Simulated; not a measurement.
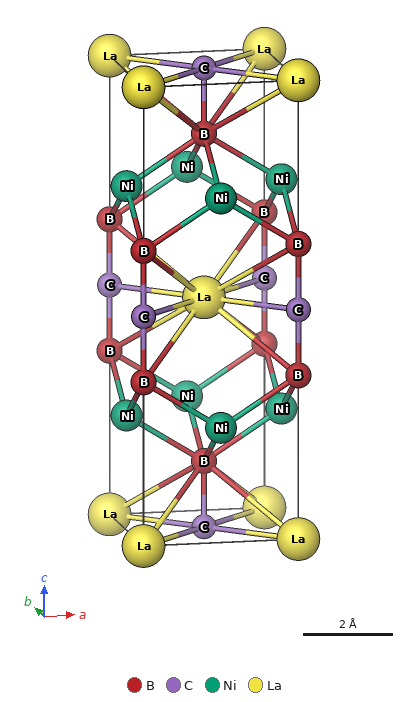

The input geometry (ball-and-stick view of the cell 2 times as large as that of the calculation, set on its symmetry axes, seen slightly off an axis). An atom can appear more than once, as a periodic image.

**Run report: LaNi2B2C, geometry relaxation (part 1 of 2)**

The run: geometry relaxation of LaNi2B2C (6 atoms in the cell). Method and program: DFT r2SCAN, scalar-relativistic, plane waves, PAW, no spin polarisation.

The structure derives from a Materials Project entry. It belongs to a series of runs on one base structure; here: Yb -> La on all its sites, cell and atoms relaxed.

## Input file
```yaml
crystal:
  lattice:
    - [-1.7828654844, 1.7828654844, 5.2693809271]
    - [1.7828654844, -1.7828654844, 5.2693809271]
    - [1.7828654844, 1.7828654844, -5.2693809271]
  atoms:
    - { symbol: B, position: [0.3567968992, 0.3567968992, 0.0] }
    - { symbol: B, position: [0.6432031008, 0.6432031008, 0.0] }
    - { symbol: C, position: [0.5, 0.5, 0.0] }
    - { symbol: Ni, position: [0.75, 0.25, 0.5] }
    - { symbol: Ni, position: [0.25, 0.75, 0.5] }
    - { symbol: La, position: [0.0, 0.0, 0.0] }
basis:
  ecutwfc: 500
kpoints:
  mp_grid: { grid: [8, 8, 8] }
hamiltonian:
  xc: r2scan
scf:
  occupations: { method: gaussian, width: 0.1 }
output:
  forces: true
  stress: true
  eigenvalues: true
relax:
  adjacent_minimum: "off"
  f_tol: 0.05
  max_steps: 50
  cell: { stress_tol: 0.5 }
```

Run on 8 threads of Arm Neoverse V2, 24 GiB of memory available, shared host.

Run as:
```bash
dft run input.yaml --threads 8 --pin off --max-ram 14336MiB --backend cpu --events-out ev --progress --plain --runs-dir out
```

## Output
```
basis.fft_grid_basis auto: the FFT boxes are laid along the combinations [[1, 0, 1], [0, 1, 1], [0, 0, 1]] of the cell's own vectors, 3.566, 3.566 and 5.842 Å long. The dense box has 27×27×45 points. Along the cell's own vectors, as sized, it would have 45×45×45, 2.78 times as many. Of the 16 symmetry operations that the crystal satisfies within crystal.symmetry.tolerance (time reversal apart; of a slab, those that keep its plane) the dense box along the cell's own vectors carries 16, and the one as laid loses 12 of those. basis.fft_grid_basis: typed keeps the cell's own vectors: state it where this run's energies or levels are differenced outside the engine with another run's, or held beside a run that keeps those vectors.
Engine: dft, aarch64-unknown-linux-gnu
Pseudopotentials: kind: paw
Pseudopotential: B, paw, valence charge 3, recommended cutoff 500 eV (meta_gga), B.paw
Pseudopotential: C, paw, valence charge 4, recommended cutoff 500 eV (meta_gga), C.paw
Pseudopotential: Ni, paw, valence charge 18, recommended cutoff 500 eV (meta_gga), Ni.paw
Pseudopotential: La, paw, valence charge 11, recommended cutoff 500 eV (meta_gga), La.paw
Functional definition: r2SCAN
  parameter k0 = 0.174
  parameter k1 = 0.065
  parameter a1 = 4.9479
  exchange = r2scan_x(k0 = k0, k1 = k1, a1 = a1)
  correlation = r2scan_c
Crystal: 6 atoms, lattice volume = 66.997 Å³
Basis set: ecut = 500 eV, 1695 PW (Γ), FFT grids on a1+a3, a2+a3, a3, exchange–correlation on 108×108×180 points (64 copies of the dense FFT grid, shifted against one another)
Bands: 35, of which v1, the nominal top of the filled ones, is band 29 counted from 1 (28 counted from 0)
Symmetry: 16 space group operations
Space group: I4/mmm (ITA 139), of the structure as read, at distance tolerance 4.1e-5 Å
k-points: 59 of 512
Non-local potential: B, projectors of the file, l = 0: 2, l = 1: 2, l = 2: 1
Non-local potential: C, projectors of the file, l = 0: 2, l = 1: 2, l = 2: 1
Non-local potential: Ni, projectors of the file, l = 0: 3, l = 1: 2, l = 2: 3, l = 3: 1
Non-local potential: La, projectors of the file, l = 0: 3, l = 1: 2, l = 2: 2, l = 3: 3
PAW form: soft (Blöchl's): semilocal exchange-correlation on the pseudo side does not see the compensation charge
PAW frozen core: B, regenerated for the run's functional (the file was generated under x = pbe(κ = 0.804, μ = 0.2195149727645171), c = pbe(β = 0.06672455060314922))
PAW frozen core: C, regenerated for the run's functional (the file was generated under x = pbe(κ = 0.804, μ = 0.2195149727645171), c = pbe(β = 0.06672455060314922))
PAW frozen core: Ni, regenerated for the run's functional (the file was generated under x = pbe(κ = 0.804, μ = 0.2195149727645171), c = pbe(β = 0.06672455060314922))
PAW frozen core: La, regenerated for the run's functional (the file was generated under x = pbe(κ = 0.804, μ = 0.2195149727645171), c = pbe(β = 0.06672455060314922))
PAW one-centre angular grid: B, 302 points (default); XC on 160 Gauss nodes
PAW one-centre angular grid: C, 302 points (default); XC on 239 of its mesh's 2573 points in the sphere
PAW one-centre angular grid: Ni, 590 points (default); XC on 160 Gauss nodes
PAW one-centre angular grid: La, 974 points (default); XC on 160 Gauss nodes
Initial density: superposition of atomic densities (neutral atoms: chi_scale 0, normalization atom), corrected by the library's trained network
Initial wavefunctions: pseudopotential atomic-orbital guess
Functional: x = r2scan, c = r2scan; τ floored in thin density (d = 2e-4 eV/Å³)
SCF iter   1: F=—  HF=-18522.292168 eV  |F-HF|=—  |Δ(HF+E_count)|=         —  Δρ=3.75e-2  dr2=8.77e-1  dr2_τ=4.45e-1  ethr=1.77e-3  ⟨swp⟩=5.4  Hψ=8049  notcnv=0
preconditioner: auto → Kerker (q_TF=auto, 2.656 Å⁻¹)  [metal: Δε(μ)=0.021 eV  Ē_g=8.812 eV  σ=0.100 eV  W_gap=0.12  n_scr=24 (ndim 8)  ℏωp=28.3 eV  f_vac=0.000  D(μ)=2.36/eV (n_scr^D=24)]
SCF iter   2: F=—  HF=-18522.585113 eV  |F-HF|=—  |Δ(HF+E_count)|=   2.93e-1  Δρ=4.95e-2  dr2=1.08e0  dr2_τ=1.10e-2  ethr=1.54e-3  ⟨swp⟩=3.0  Hψ=3884  notcnv=0  defer=95
SCF iter   3: F=—  HF=-18522.472866 eV  |F-HF|=—  |Δ(HF+E_count)|=   1.12e-1  Δρ=6.97e-3  dr2=3.20e-2  dr2_τ=4.43e-4  ethr=1.54e-3  ⟨swp⟩=2.1  Hψ=2836  notcnv=0  defer=95
SCF iter   4: F=—  HF=-18522.466251 eV  |F-HF|=—  |Δ(HF+E_count)|=   6.61e-3  Δρ=1.07e-2  dr2=5.00e-2  dr2_τ=6.12e-4  ethr=5.61e-5  ⟨swp⟩=2.3  Hψ=4083  notcnv=0  defer=91
SCF iter   5: F=—  HF=-18522.464451 eV  |F-HF|=—  |Δ(HF+E_count)|=   1.80e-3  Δρ=1.90e-3  dr2=4.60e-3  dr2_τ=7.09e-5  ethr=5.61e-5  ⟨swp⟩=2.1  Hψ=3056  notcnv=0  defer=91
SCF iter   6: F=—  HF=-18522.464140 eV  |F-HF|=—  |Δ(HF+E_count)|=   3.11e-4  Δρ=1.02e-3  dr2=8.84e-4  dr2_τ=3.89e-6  ethr=8.06e-6  ⟨swp⟩=2.1  Hψ=2601  notcnv=0  defer=91
SCF iter   7: F=—  HF=-18522.464101 eV  |F-HF|=—  |Δ(HF+E_count)|=   3.88e-5  Δρ=5.48e-4  dr2=1.73e-4  dr2_τ=7.02e-7  ethr=1.55e-6  ⟨swp⟩=2.2  Hψ=2877  notcnv=0  defer=91
SCF iter   8: F=—  HF=-18522.464097 eV  |F-HF|=—  |Δ(HF+E_count)|=   4.68e-6  Δρ=6.15e-5  dr2=2.37e-6  dr2_τ=4.65e-8  ethr=3.03e-7  ⟨swp⟩=2.2  Hψ=2738  notcnv=0  defer=91
SCF iter   9: F=—  HF=-18522.464097 eV  |F-HF|=—  |Δ(HF+E_count)|=   1.96e-7  Δρ=4.77e-5  dr2=1.21e-6  dr2_τ=1.15e-8  ethr=4.16e-9  ⟨swp⟩=2.0  Hψ=3460  notcnv=0  defer=91
SCF iter  10: F=-18522.464096 eV  HF=-18522.464096 eV  |F-HF|=4.59e-8  |Δ(HF+E_count)|=   5.27e-8  Δρ=8.67e-6  dr2=6.23e-8  dr2_τ=1.28e-9  ethr=1.75e-10  ⟨swp⟩=9.8  Hψ=10877  notcnv=0
SCF 1 converged in 10 iterations: F = -18522.464096 eV  dr2 = 6.23e-8
  greatest PAW one-centre occupation: 1.001 electrons in one spin orbital (limit 2), on the Ni atom at site 4 (counted from 0), in its partial waves of l = 1
relax step   1: F+E_penalty+E_count = -18522.46409643 eV  Δ(F+E_penalty+E_count) = +0.000e0 eV  max|allowed force component| = 8.328e-2 eV/Å  Δτ_max = 0.0000 Å  P = +10.098 GPa  Ω = 66.997 Å³  (10 SCF iters, dr2 threshold 1.00e-7 eV, accepted)
Crystal: 6 atoms, lattice volume = 70.359 Å³
Basis set: ecut = 500 eV, 1791 PW (Γ), FFT grids on a1+a3, a2+a3, a3, exchange–correlation on 108×108×180 points (64 copies of the dense FFT grid, shifted against one another)
Initial density: handed on by an earlier stage of this run
Initial wavefunctions: those handed on with the density
SCF iter   1: F=—  HF=-18522.791485 eV  |F-HF|=—  |Δ(HF+E_count)|=         —  Δρ=5.36e-2  dr2=2.21e0  dr2_τ=1.57e-1  ethr=3.10e-3  ⟨swp⟩=11.7  Hψ=11918  notcnv=0
preconditioner: auto → Kerker (q_TF=auto, 2.634 Å⁻¹)  [metal: Δε(μ)=0.056 eV  Ē_g=8.412 eV  σ=0.100 eV  W_gap=0.31  n_scr=24 (ndim 8)  ℏωp=27.6 eV  f_vac=0.000  D(μ)=2.17/eV (n_scr^D=10)]
SCF iter   2: F=—  HF=-18523.205062 eV  |F-HF|=—  |Δ(HF+E_count)|=   4.14e-1  Δρ=9.26e-2  dr2=3.90e0  dr2_τ=3.58e-2  ethr=3.10e-3  ⟨swp⟩=3.9  Hψ=5260  notcnv=0  defer=109
SCF iter   3: F=—  HF=-18522.866369 eV  |F-HF|=—  |Δ(HF+E_count)|=   3.39e-1  Δρ=3.45e-2  dr2=4.50e-1  dr2_τ=6.59e-3  ethr=3.10e-3  ⟨swp⟩=2.9  Hψ=3325  notcnv=0  defer=89
SCF iter   4: F=—  HF=-18522.804866 eV  |F-HF|=—  |Δ(HF+E_count)|=   6.15e-2  Δρ=3.64e-3  dr2=7.58e-3  dr2_τ=1.68e-3  ethr=7.90e-4  ⟨swp⟩=3.5  Hψ=3717  notcnv=0  defer=90
SCF iter   5: F=—  HF=-18522.807928 eV  |F-HF|=—  |Δ(HF+E_count)|=   3.06e-3  Δρ=5.44e-3  dr2=1.45e-2  dr2_τ=1.06e-4  ethr=1.33e-5  ⟨swp⟩=2.0  Hψ=4216  notcnv=0  defer=93
SCF iter   6: F=—  HF=-18522.806832 eV  |F-HF|=—  |Δ(HF+E_count)|=   1.10e-3  Δρ=1.12e-3  dr2=6.15e-4  dr2_τ=7.07e-6  ethr=1.33e-5  ⟨swp⟩=2.1  Hψ=3124  notcnv=0  defer=93
SCF iter   7: F=—  HF=-18522.807102 eV  |F-HF|=—  |Δ(HF+E_count)|=   2.70e-4  Δρ=9.72e-4  dr2=5.56e-4  dr2_τ=5.76e-6  ethr=1.08e-6  ⟨swp⟩=2.1  Hψ=3108  notcnv=0  defer=93
SCF iter   8: F=—  HF=-18522.807080 eV  |F-HF|=—  |Δ(HF+E_count)|=   2.24e-5  Δρ=1.19e-4  dr2=8.32e-6  dr2_τ=8.51e-8  ethr=9.75e-7  ⟨swp⟩=2.1  Hψ=2558  notcnv=0  defer=92
SCF iter   9: F=-18522.807082 eV  HF=-18522.807082 eV  |F-HF|=1.44e-7  |Δ(HF+E_count)|=   1.88e-6  Δρ=2.31e-5  dr2=4.19e-7  dr2_τ=1.44e-8  ethr=1.05e-9  ⟨swp⟩=11.5  Hψ=14056  notcnv=0
SCF 2 converged in 9 iterations: F = -18522.807082 eV  dr2 = 4.19e-7
relax step   2: F+E_penalty+E_count = -18522.80708194 eV  Δ(F+E_penalty+E_count) = -3.430e-1 eV  max|allowed force component| = 6.645e-2 eV/Å  Δτ_max = 0.0474 Å  P = -0.900 GPa  Ω = 70.359 Å³  energy of the carried Pulay correction = -2.038e-3 eV  (9 SCF iters, dr2 threshold 6.00e-7 eV, accepted)
Crystal: 6 atoms, lattice volume = 70.265 Å³
Basis set: ecut = 500 eV, 1799 PW (Γ), FFT grids on a1+a3, a2+a3, a3, exchange–correlation on 108×108×180 points (64 copies of the dense FFT grid, shifted against one another)
iter 1 solved again at ethr=2.24e-4 eV; its pass at ethr=3.10e-3 eV (dr2=1.28e-1 eV) is discarded
SCF iter   1: F=—  HF=-18522.835861 eV  |F-HF|=—  |Δ(HF+E_count)|=         —  Δρ=1.24e-2  dr2=1.30e-1  dr2_τ=1.71e-2  ethr=2.24e-4  ⟨swp⟩=1.8  Hψ=14250  notcnv=0
preconditioner: auto → Kerker (q_TF=auto, 2.635 Å⁻¹)  [metal: Δε(μ)=0.027 eV  Ē_g=8.328 eV  σ=0.100 eV  W_gap=0.15  n_scr=24 (ndim 8)  ℏωp=27.7 eV  f_vac=0.000  D(μ)=2.89/eV (n_scr^D=32)]
SCF iter   2: F=—  HF=-18522.863301 eV  |F-HF|=—  |Δ(HF+E_count)|=   2.74e-2  Δρ=1.71e-2  dr2=1.21e-1  dr2_τ=1.51e-3  ethr=2.24e-4  ⟨swp⟩=4.2  Hψ=4827  notcnv=0
SCF iter   3: F=—  HF=-18522.849936 eV  |F-HF|=—  |Δ(HF+E_count)|=   1.34e-2  Δρ=3.44e-3  dr2=9.75e-3  dr2_τ=1.23e-4  ethr=2.12e-4  ⟨swp⟩=2.3  Hψ=3201  notcnv=0  defer=22
SCF iter   4: F=—  HF=-18522.848298 eV  |F-HF|=—  |Δ(HF+E_count)|=   1.64e-3  Δρ=2.40e-3  dr2=2.54e-3  dr2_τ=2.88e-5  ethr=1.71e-5  ⟨swp⟩=2.0  Hψ=3234  notcnv=0  defer=23
SCF iter   5: F=—  HF=-18522.848217 eV  |F-HF|=—  |Δ(HF+E_count)|=   8.04e-5  Δρ=4.51e-4  dr2=2.84e-4  dr2_τ=4.01e-6  ethr=4.45e-6  ⟨swp⟩=2.4  Hψ=3419  notcnv=0  defer=23
SCF iter   6: F=—  HF=-18522.848169 eV  |F-HF|=—  |Δ(HF+E_count)|=   4.86e-5  Δρ=1.36e-4  dr2=1.59e-5  dr2_τ=5.48e-7  ethr=4.98e-7  ⟨swp⟩=2.0  Hψ=3269  notcnv=0  defer=24
SCF iter   7: F=—  HF=-18522.848179 eV  |F-HF|=—  |Δ(HF+E_count)|=   1.00e-5  Δρ=3.47e-4  dr2=6.94e-5  dr2_τ=3.04e-7  ethr=2.79e-8  ⟨swp⟩=2.3  Hψ=3970  notcnv=0  defer=24
SCF iter   8: F=—  HF=-18522.848174 eV  |F-HF|=—  |Δ(HF+E_count)|=   4.81e-6  Δρ=6.72e-5  dr2=2.32e-6  dr2_τ=2.14e-8  ethr=2.79e-8  ⟨swp⟩=2.8  Hψ=4146  notcnv=0  defer=24
SCF iter   9: F=-18522.848174 eV  HF=-18522.848174 eV  |F-HF|=6.36e-9  |Δ(HF+E_count)|=   2.22e-8  Δρ=1.03e-5  dr2=4.76e-8  dr2_τ=6.86e-10  ethr=1.05e-9  ⟨swp⟩=10.8  Hψ=11848  notcnv=0
the search or the solves at the SCF's close seem to have found levels that the self-consistency loop had missed (the run counts 1). By its estimate they hold under 1e-12 electrons; where the run keeps them, the occupations were computed again with them
SCF 3 converged in 9 iterations: F = -18522.848174 eV  dr2 = 4.76e-8
relax step   3: F+E_penalty+E_count = -18522.84817406 eV  Δ(F+E_penalty+E_count) = -4.109e-2 eV  max|allowed force component| = 1.529e-1 eV/Å  Δτ_max = 0.0194 Å  P = -0.731 GPa  Ω = 70.265 Å³  energy of the carried Pulay correction = -1.982e-3 eV  (9 SCF iters, dr2 threshold 6.00e-7 eV, accepted)
Crystal: 6 atoms, lattice volume = 69.980 Å³
Basis set: ecut = 500 eV, 1765 PW (Γ), FFT grids on a1+a3, a2+a3, a3, exchange–correlation on 108×108×180 points (64 copies of the dense FFT grid, shifted against one another)
iter 1 solved again at ethr=7.00e-5 eV; its pass at ethr=3.10e-3 eV (dr2=3.99e-2 eV) is discarded
SCF iter   1: F=—  HF=-18522.849505 eV  |F-HF|=—  |Δ(HF+E_count)|=         —  Δρ=6.41e-3  dr2=4.03e-2  dr2_τ=7.29e-3  ethr=7.00e-5  ⟨swp⟩=2.2  Hψ=14075  notcnv=0
preconditioner: auto → Kerker (q_TF=auto, 2.637 Å⁻¹)  [metal: Δε(μ)=0.034 eV  Ē_g=8.317 eV  σ=0.100 eV  W_gap=0.19  n_scr=24 (ndim 8)  ℏωp=27.7 eV  f_vac=0.000  D(μ)=2.98/eV (n_scr^D=32)]
SCF iter   2: F=—  HF=-18522.859431 eV  |F-HF|=—  |Δ(HF+E_count)|=   9.93e-3  Δρ=8.10e-3  dr2=2.59e-2  dr2_τ=4.61e-4  ethr=7.00e-5  ⟨swp⟩=3.8  Hψ=4598  notcnv=0  defer=1
SCF iter   3: F=—  HF=-18522.856489 eV  |F-HF|=—  |Δ(HF+E_count)|=   2.94e-3  Δρ=1.94e-3  dr2=5.68e-3  dr2_τ=3.85e-5  ethr=4.55e-5  ⟨swp⟩=2.1  Hψ=2932  notcnv=0
SCF iter   4: F=—  HF=-18522.855842 eV  |F-HF|=—  |Δ(HF+E_count)|=   6.47e-4  Δρ=8.76e-4  dr2=7.14e-4  dr2_τ=7.94e-6  ethr=9.97e-6  ⟨swp⟩=2.1  Hψ=2758  notcnv=0
SCF iter   5: F=—  HF=-18522.855789 eV  |F-HF|=—  |Δ(HF+E_count)|=   5.29e-5  Δρ=5.20e-4  dr2=1.81e-4  dr2_τ=2.06e-6  ethr=1.25e-6  ⟨swp⟩=2.1  Hψ=3415  notcnv=0
SCF iter   6: F=—  HF=-18522.855768 eV  |F-HF|=—  |Δ(HF+E_count)|=   2.05e-5  Δρ=7.81e-5  dr2=6.35e-6  dr2_τ=1.22e-7  ethr=3.17e-7  ⟨swp⟩=2.1  Hψ=3488  notcnv=0
SCF iter   7: F=—  HF=-18522.855771 eV  |F-HF|=—  |Δ(HF+E_count)|=   3.05e-6  Δρ=1.86e-4  dr2=1.89e-5  dr2_τ=8.19e-8  ethr=1.11e-8  ⟨swp⟩=3.2  Hψ=4823  notcnv=0
SCF iter   8: F=-18522.855770 eV  HF=-18522.855770 eV  |F-HF|=3.32e-7  |Δ(HF+E_count)|=   1.04e-6  Δρ=3.09e-5  dr2=4.86e-7  dr2_τ=7.33e-9  ethr=1.05e-9  ⟨swp⟩=7.9  Hψ=13520  notcnv=0
SCF 4 converged in 8 iterations: F = -18522.855770 eV  dr2 = 4.86e-7
relax step   4: F+E_penalty+E_count = -18522.85576981 eV  Δ(F+E_penalty+E_count) = -7.596e-3 eV  max|allowed force component| = 1.162e-1 eV/Å  Δτ_max = 0.0198 Å  P = -0.181 GPa  Ω = 69.980 Å³  energy of the carried Pulay correction = -1.813e-3 eV  (8 SCF iters, dr2 threshold 6.00e-7 eV, accepted)
Crystal: 6 atoms, lattice volume = 69.818 Å³
iter 1 solved again at ethr=3.08e-6 eV; its pass at ethr=3.10e-3 eV (dr2=1.75e-3 eV) is discarded
SCF iter   1: F=—  HF=-18522.856324 eV  |F-HF|=—  |Δ(HF+E_count)|=         —  Δρ=1.59e-3  dr2=1.27e-3  dr2_τ=2.62e-4  ethr=3.08e-6  ⟨swp⟩=2.0  Hψ=11726  notcnv=0
preconditioner: auto → Kerker (q_TF=auto, 2.638 Å⁻¹)  [metal: Δε(μ)=0.016 eV  Ē_g=8.287 eV  σ=0.100 eV  W_gap=0.09  n_scr=24 (ndim 8)  ℏωp=27.8 eV  f_vac=0.000  D(μ)=2.98/eV (n_scr^D=32)]
SCF iter   2: F=—  HF=-18522.856767 eV  |F-HF|=—  |Δ(HF+E_count)|=   4.43e-4  Δρ=2.21e-3  dr2=2.26e-3  dr2_τ=1.44e-5  ethr=2.22e-6  ⟨swp⟩=3.9  Hψ=4700  notcnv=0
SCF iter   3: F=—  HF=-18522.856542 eV  |F-HF|=—  |Δ(HF+E_count)|=   2.25e-4  Δρ=5.27e-4  dr2=1.12e-4  dr2_τ=2.03e-6  ethr=2.22e-6  ⟨swp⟩=2.0  Hψ=2737  notcnv=0
SCF iter   4: F=—  HF=-18522.856519 eV  |F-HF|=—  |Δ(HF+E_count)|=   2.36e-5  Δρ=1.19e-4  dr2=8.66e-6  dr2_τ=7.57e-7  ethr=1.96e-7  ⟨swp⟩=2.0  Hψ=3690  notcnv=0
SCF iter   5: F=—  HF=-18522.856521 eV  |F-HF|=—  |Δ(HF+E_count)|=   2.49e-6  Δρ=1.60e-4  dr2=1.28e-5  dr2_τ=6.04e-8  ethr=1.52e-8  ⟨swp⟩=2.0  Hψ=3129  notcnv=0
SCF iter   6: F=—  HF=-18522.856520 eV  |F-HF|=—  |Δ(HF+E_count)|=   9.14e-7  Δρ=3.93e-5  dr2=1.02e-6  dr2_τ=6.75e-9  ethr=1.52e-8  ⟨swp⟩=2.1  Hψ=2920  notcnv=0
SCF iter   7: F=-18522.856520 eV  HF=-18522.856520 eV  |F-HF|=4.58e-7  |Δ(HF+E_count)|=   7.07e-8  Δρ=2.72e-5  dr2=4.06e-7  dr2_τ=3.15e-9  ethr=1.05e-9  ⟨swp⟩=7.6  Hψ=10927  notcnv=0
SCF 5 converged in 7 iterations: F = -18522.856520 eV  dr2 = 4.06e-7
```

Timing: the r2SCAN cell relaxation behind this (6 atoms in its input) took 18 s of wall time on 8 threads of Arm Neoverse V2. The machine was shared, so the time is rough. The program was a development build.
